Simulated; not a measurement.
**Single-point calculation of MoS2**

MoS2 (R3m, 3 atoms in the cell), computed with DFT PBE, scalar-relativistic, plane waves, PAW; levels and slopes on a dense k mesh at the converged density, no spin polarisation.

The structure derives from an entry of the Crystallography Open Database. Figures and captions count atoms from 1; the log counts them from 0 in places.

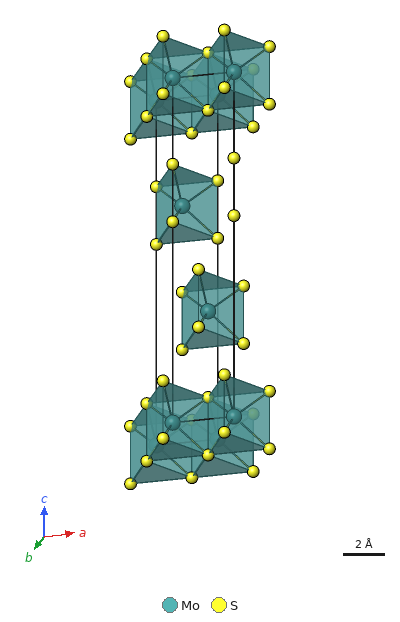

**Figure 1.** The structure as given in the input (polyhedral view of the cell 3 times as large as that of the calculation, set on its symmetry axes, seen at an oblique angle; polyhedra are completed across the faces of the cell).

Input file:
```yaml
crystal:
  lattice:
    - [1.58, 0.91221343, 6.15]
    - [-1.58, 0.91221343, 6.15]
    - [0.0, -1.82442685, 6.15]
  atoms:
    - { symbol: Mo, position: [0.0, 0.0, 0.0] }
    - { symbol: S, position: [0.25, 0.25, 0.25] }
    - { symbol: S, position: [0.417, 0.417, 0.417] }
basis:
  ecutwfc: 420
kpoints:
  mp_grid: { grid: [18, 18, 18] }
hamiltonian:
  xc: pbe
scf:
  occupations: { method: gaussian, width: 0.05 }
output:
  forces: true
  eigenvalues: true
  eigenstates:
    nscf_kmesh: { grid: [18, 18, 18] }
    top_band: c6
    de_dk: true
    localisation: true
  stress: true
checkpoint:
  write: ck
  compress: false
  write_wavefunctions: false
  write_every: 100000
```

Hardware: 1 thread of Intel Xeon (Granite Rapids), 32 GiB of memory available, shared host.

Command:
```bash
dft run input.yaml --threads 1 --pin off --max-ram 3072MiB --backend cpu --events-out ev --progress --plain --runs-dir out
```

The program's output:
```
basis.fft_grid_basis auto: the FFT boxes are laid along the combinations [[1, 0, -1], [0, 1, -1], [0, 0, 1]] of the cell's own vectors, 3.160, 3.160 and 6.415 Å long. The dense box has 24×24×45 points. Along the cell's own vectors, as sized, it would have 45×45×45, 3.52 times as many. Of the 6 symmetry operations that the crystal satisfies within crystal.symmetry.tolerance (time reversal apart; of a slab, those that keep its plane) the dense box along the cell's own vectors carries 6, and the one as laid loses 4 of those. basis.fft_grid_basis: typed keeps the cell's own vectors: state it where this run's energies or levels are differenced outside the engine with another run's, or held beside a run that keeps those vectors.
Engine: dft, x86_64-unknown-linux-gnu
Pseudopotentials: kind: paw
Pseudopotential: Mo, paw, valence charge 14, recommended cutoff 420 eV (normal), Mo.paw
Pseudopotential: S, paw, valence charge 6, recommended cutoff 420 eV (normal), S.paw
Functional definition: PBE
  parameter kappa = 0.804
  parameter beta = 0.06672455060314922
  exchange = pbe_x(kappa = kappa, mu = beta*pi^2/3)
  correlation = pbe_c(beta = beta)
Crystal: 3 atoms, lattice volume = 53.184 Å³
Basis set: ecut = 420 eV, 1011 PW (Γ), FFT grids on a1−a3, a2−a3, a3, exchange–correlation on 48×48×90 points (8 copies of the dense FFT grid, shifted against one another)
Bands: 17, of which v1, the nominal top of the filled ones, is band 13 counted from 1 (12 counted from 0)
Symmetry: 6 space group operations
Space group: R3m (ITA 160), of the structure as read, at distance tolerance 3.8e-5 Å
k-points: 580 of 5832 (time reversal used)
Non-local potential: Mo, projectors of the file, l = 0: 3, l = 1: 2, l = 2: 2, l = 3: 1
Non-local potential: S, projectors of the file, l = 0: 2, l = 1: 2, l = 2: 2
PAW form: soft (Blöchl's): semilocal exchange-correlation on the pseudo side does not see the compensation charge
PAW one-centre angular grid: Mo, 590 points (default); XC on 64 Gauss nodes
PAW one-centre angular grid: S, 110 points (default); XC on 64 Gauss nodes
Initial density: superposition of atomic densities (neutral atoms: chi_scale 0, normalization atom), corrected by the library's trained network
Initial wavefunctions: pseudopotential atomic-orbital guess
Functional: x = pbe(κ = 0.804, μ = 0.2195149727645171), c = pbe(β = 0.06672455060314922)
SCF iter   1: F=—  HF=-6762.746092 eV  |F-HF|=—  |Δ(HF+E_count)|=         —  Δρ=5.54e-3  dr2=3.90e-3  ethr=1.77e-3  ⟨swp⟩=6.0  Hψ=54719  notcnv=0
preconditioner: auto → none  [insulator: Δε(μ)=0.926 eV  Ē_g=8.245 eV  σ=0.050 eV  W_gap=1.00  n_scr=16 (ndim 8)  ℏωp=21.6 eV  f_vac=0.016  D(μ)=0.00/eV (n_scr^D=0)  ε∞_Penn≈7.9]
SCF iter   2: F=—  HF=-6762.750388 eV  |F-HF|=—  |Δ(HF+E_count)|=   4.30e-3  Δρ=2.92e-3  dr2=1.57e-3  ethr=1.50e-5  ⟨swp⟩=2.1  Hψ=19912  notcnv=0
SCF iter   3: F=—  HF=-6762.753018 eV  |F-HF|=—  |Δ(HF+E_count)|=   2.63e-3  Δρ=2.19e-3  dr2=6.73e-3  ethr=6.05e-6  ⟨swp⟩=2.4  Hψ=16489  notcnv=0  recentre
SCF iter   4: F=—  HF=-6762.752385 eV  |F-HF|=—  |Δ(HF+E_count)|=   6.34e-4  Δρ=4.19e-4  dr2=1.19e-4  ethr=6.05e-6  ⟨swp⟩=2.0  Hψ=13858  notcnv=0
SCF iter   5: F=—  HF=-6762.752389 eV  |F-HF|=—  |Δ(HF+E_count)|=   4.36e-6  Δρ=1.15e-4  dr2=1.75e-5  ethr=4.56e-7  ⟨swp⟩=2.1  Hψ=14284  notcnv=0
SCF iter   6: F=—  HF=-6762.752387 eV  |F-HF|=—  |Δ(HF+E_count)|=   2.02e-6  Δρ=5.31e-5  dr2=1.13e-6  ethr=6.72e-8  ⟨swp⟩=2.1  Hψ=13086  notcnv=0
SCF iter   7: F=—  HF=-6762.752387 eV  |F-HF|=—  |Δ(HF+E_count)|=   1.57e-7  Δρ=1.56e-5  dr2=8.89e-8  ethr=4.34e-9  ⟨swp⟩=2.0  Hψ=14442  notcnv=0
SCF iter   8: F=—  HF=-6762.752387 eV  |F-HF|=—  |Δ(HF+E_count)|=   1.56e-7  Δρ=4.19e-6  dr2=5.59e-9  ethr=3.42e-10  ⟨swp⟩=2.0  Hψ=14811  notcnv=0
SCF iter   9: F=—  HF=-6762.752387 eV  |F-HF|=—  |Δ(HF+E_count)|=   1.52e-8  Δρ=9.61e-7  dr2=1.03e-9  ethr=2.15e-11  ⟨swp⟩=2.0  Hψ=15104  notcnv=0
SCF iter  10: F=—  HF=-6762.752387 eV  |F-HF|=—  |Δ(HF+E_count)|=  4.97e-10  Δρ=1.80e-7  dr2=1.33e-11  ethr=3.97e-12  ⟨swp⟩=2.0  Hψ=13972  notcnv=0
SCF iter  11: F=-6762.752387 eV  HF=-6762.752387 eV  |F-HF|=9.09e-13  |Δ(HF+E_count)|=  3.18e-11  Δρ=5.17e-8  dr2=2.91e-12  ethr=1.00e-12  ⟨swp⟩=6.0  Hψ=44379  notcnv=0
SCF 1 converged in 11 iterations: F = -6762.752387 eV  dr2 = 2.91e-12
  greatest PAW one-centre occupation: 0.998 electrons in one spin orbital (limit 2), on the Mo atom at site 0 (counted from 0), in its partial waves of l = 0
```

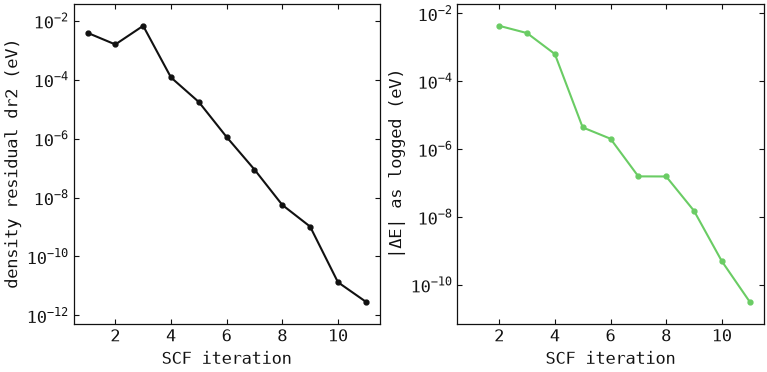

**Figure 2.** Convergence of the self-consistent field: density residual dr2 and size of the energy change against the SCF iteration. The residual comes down, with one marked jump up, by a factor of about 4, at step 3.

```
NSCF: frozen V_eff on 580 k-points
SCF converged after 11 iterations
Free energy (F): -6762.752387 eV
Harris-Foulkes:  -6762.752387 eV  (|F-HF|=9.09e-13)
Internal energy: -6762.752387 eV  (E = F + TS)
E sigma→0 (E₀):  -6762.752387 eV
Fermi energy:    11.550630 eV
--- Per-component energies (eV) ---
  E_band       = -154.285300
  E_kinetic    = 657.951576
  E_local      = -1989.398325  (includes V_loc(G=0)·N_el)
  E_nonlocal   = 199.331222
  E_hartree    = 768.655887
  E_xc         = -379.222602
  E_vxc        = -405.973588  (∫ρ·V_xc dr)
  E_paw        = -4401.667584  (= ΣΔE_a)
  E_vpaw       = -153.508061  (= ΣTr[D̂ρ^β])
  E_aug_tail   = 0.000037  (compensation charges beyond the density's cutoff)
  E_ewald      = -1618.402598
  E_smearing   = -0.000000  (= −TS)
  E_closure    = 0.000000  (closes the sum)
  Σ components = -6762.752387   (vs F -6762.752387, Δ=0.00e0)
--- Forces (eV/Å), atoms counted from 1 ---
  atom   1  Mo     0.00000000     0.00000000     0.08648241
  atom   2  S      0.00000000    -0.00000000    -0.52150524
  atom   3  S      0.00000000     0.00000000     0.43502272
  max |Σ_I F_I| component: 1.05e-7 eV/Å
--- Stress (GPa, compression-positive) ---
        4.549987       0.000000      -0.000000
        0.000000       4.549987       0.000000
        0.000000       0.000000       6.955089
  P = ⅓ Tr σ = 5.3517 GPa (53.517 kbar)
--- Band table (eV; the first three rows and the last of 580) ---
  k-point 0: bands = ["-50.4858", "-24.6489", "-24.4190", "-24.4190", "-4.0439", "-2.3204", "4.0766", "7.6076", "7.6076", "8.7432", "8.7432", "9.8203", "9.9178", "13.1094", "13.1094", "13.5304", "13.5304"]
  k-point 1: bands = ["-50.4845", "-24.6464", "-24.4316", "-24.4218", "-3.9953", "-2.3059", "4.1334", "7.5022", "7.6583", "8.5509", "8.6646", "9.8312", "10.0005", "13.0649", "13.1924", "13.3629", "13.4793"]
  k-point 2: bands = ["-50.4809", "-24.6392", "-24.4679", "-24.4300", "-3.8527", "-2.2632", "4.2945", "7.2221", "7.8060", "8.1324", "8.4554", "9.8207", "10.0792", "12.9547", "13.0543", "13.3130", "13.4393"]
  k-point 579: bands = ["-50.4858", "-24.6491", "-24.4190", "-24.4190", "-3.7994", "-2.7359", "5.0561", "7.5878", "7.5935", "7.5935", "8.7705", "8.7705", "11.0947", "13.2047", "13.2047", "13.3971", "13.3971"]
--- Fermi surface from the table of eigenstates not read: on its mesh, or on one of the eight of every second point, the electrons fill whole bands (an insulator's do; a metal wants a denser output.eigenstates.nscf_kmesh) ---
```

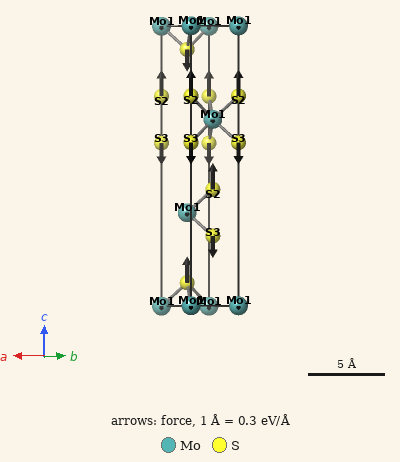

**Figure 3.** Forces on the atoms as black arrows (ball-and-stick view of the cell 3 times as large as that of the calculation, set on its symmetry axes, seen at an oblique angle; atoms are numbered from 1 in the order of the input). The largest act on S2 (0.52 eV/Å); S3 (0.44 eV/Å). The geometry is not a stationary point of this energy.

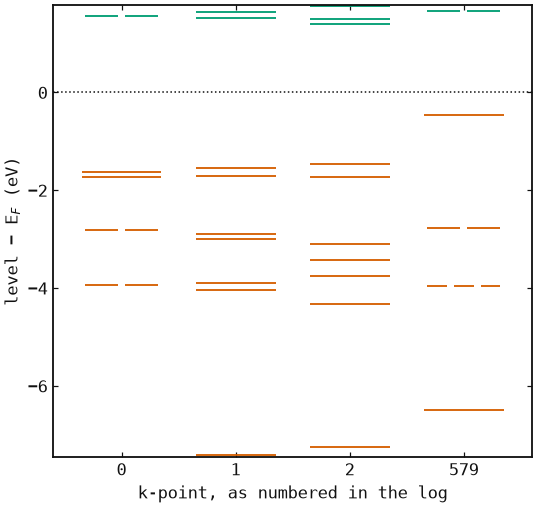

**Figure 4.** Kohn–Sham levels near the Fermi level (dotted) at the few k-points that the log prints; levels within 0.02 eV of each other stand side by side. Among these points the highest filled and lowest empty levels are 1.86 eV apart; the gap on the full mesh, 0.92 eV, has an edge at a point that isn't printed.

Summary:

| quantity | value |
| --- | --- |
| outcome | converged |
| space group (tolerance 0.01 Å) | R3m (160) |
| electrons treated | 26 |
| free energy | −6762.7524 eV |
| Fermi energy | 11.551 eV |
| gap on the k-point mesh | 0.92 eV |
| pressure | 5.35 GPa |
| largest force (length of the vector) | 0.522 eV/Å |
| wall time | 50 s |
| peak memory | 0.82 GiB |

Remarks:

The cell is under a pressure of 5.4 GPa at this level, so it is not at its equilibrium volume.
